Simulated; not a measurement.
# Which axis? Three views of Ba₂Cu₃Cl₂O₄

Ba₂Cu₃Cl₂O₄, tetragonal, space group I4/mmm (No. 139), a = 5.410 Å and c = 13.594 Å. Cell and atoms were relaxed with LDA.

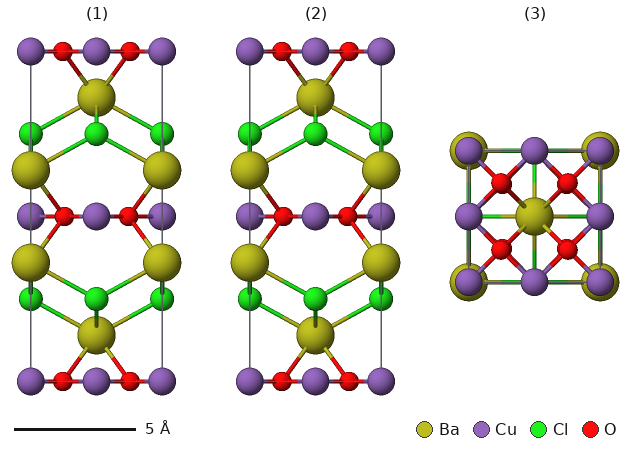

## Read from the plot

1. Which panel looks down c?

## Answers

1. Panel (3). Down c the outline of a tetragonal cell is a square, 5.41 Å on a side. The other two show rectangles of 5.41 by 13.59 Å.

Atoms that lie behind one another merge in such a view: the 51 balls drawn show at 27 places down a, 27 places down b and 16 places down c.

Cost of the run (cell relaxation, LDA, spin-polarised, Ba2Cu3Cl2O4, 11 atoms, k-mesh 8×8×8, cutoff 420 eV): 3.1 min of wall time on 8 threads of Arm Neoverse V2, shared host.
